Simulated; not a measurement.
# Electron bands of PbS

Galena (PbS) in the cubic space group Fm3̄m; a = 5.931 Å. The plot shows bands taken from an r²SCAN calculation by the program (a plane-wave cutoff of 500 eV and 6 × 6 × 6 k-points). Dots are the computed points. Zero is the top of the valence band.

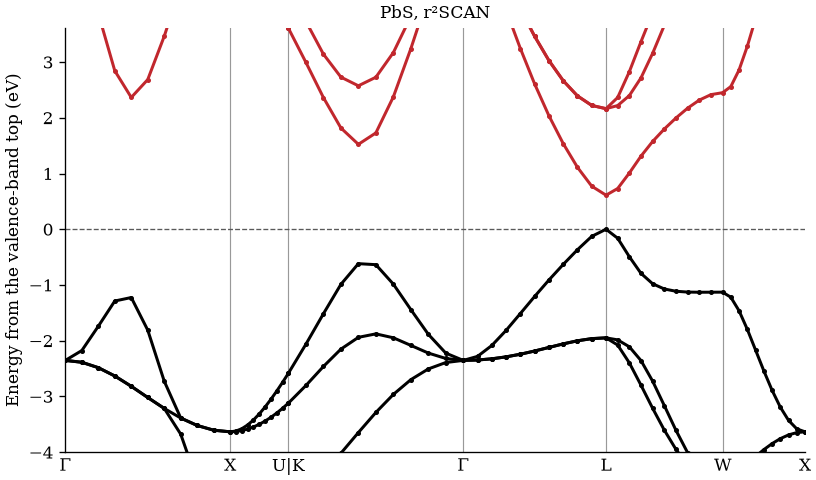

Both band edges lie at L on this path. The gap is 0.61 eV and direct on this path, to within 0.01 eV. The run leaves out spin–orbit coupling, which for Pb splits and shifts bands noticeably.

| point | highest filled (eV) | lowest empty (eV) | difference (eV) |
| --- | --- | --- | --- |
| Γ | −2.35 | 5.55 | 7.90 |
| X | −3.63 | 4.12 | 7.75 |
| U | −2.58 | 3.61 | 6.19 |
| K | −2.58 | 3.61 | 6.19 |
| L | 0.00 | 0.61 | 0.61 |
| W | −1.13 | 2.45 | 3.58 |

Some of these levels lie outside the frame of the plot.

Run time: 1.7 s on 12 threads of Arm Neoverse V2, shared host (SCF and bands, r2SCAN, PbS, 2 atoms, k-mesh 6×6×6, cutoff 500 eV).
